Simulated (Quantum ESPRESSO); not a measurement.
# Infrared lines of ZrS₂

ZrS₂ in the trigonal space group P3̄m1, a = 3.627 Å and c = 5.886 Å. The modes were computed with PBEsol in Quantum ESPRESSO, at the computed lattice constants. Each line is drawn with a width of 6 cm⁻¹, chosen for the plot; the lines are those of transverse modes, and the longitudinal ones of polar modes lie higher.

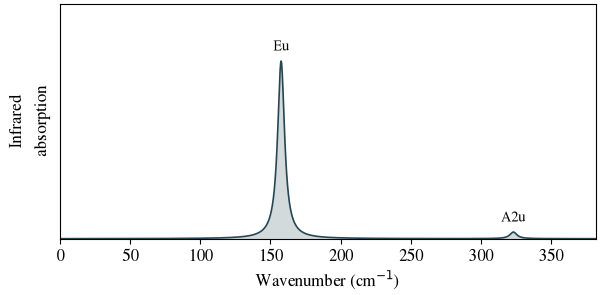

Of the 9 modes at the zone centre three are acoustic. The other 6 lie at four frequencies. In the infrared spectrum the Eu mode at 157.6 cm⁻¹ stands out.

| frequency (cm⁻¹) | modes | symmetry | infrared (strongest = 100) |
| --- | --- | --- | --- |
| 157.6 | 2 | Eu | 100 |
| 250.2 | 2 | Eg | 0 |
| 312.7 | 1 | A1g | 0 |
| 323.2 | 1 | A2u | 3.7 |

Its layers are held together partly by dispersion forces, which PBEsol leaves out, so spacings and soft modes between them are uncertain.

Measured cost of this study's runs, whether or not they are used above (PBEsol, ZrS2, 3 atoms, k-mesh 9×9×4, cutoff 66 Ry), on shared hosts:

| program | run | hardware | wall time |
| --- | --- | --- | --- |
| Quantum ESPRESSO's pw.x | SCF | 8 MPI ranks of Arm Neoverse V1 | 11 s |
| Quantum ESPRESSO's ph.x | phonons by linear response | 8 MPI ranks of Arm Neoverse V1 | 4.4 min |
| Quantum ESPRESSO's dynmat.x | zone-centre modes, IR and Raman | 1 thread of Arm Neoverse V1 | 0.46 s |

Each time is that of one step. Some steps read the files of earlier runs, which need not all be listed here.

[This study's Quantum ESPRESSO runs used version 7.5.]
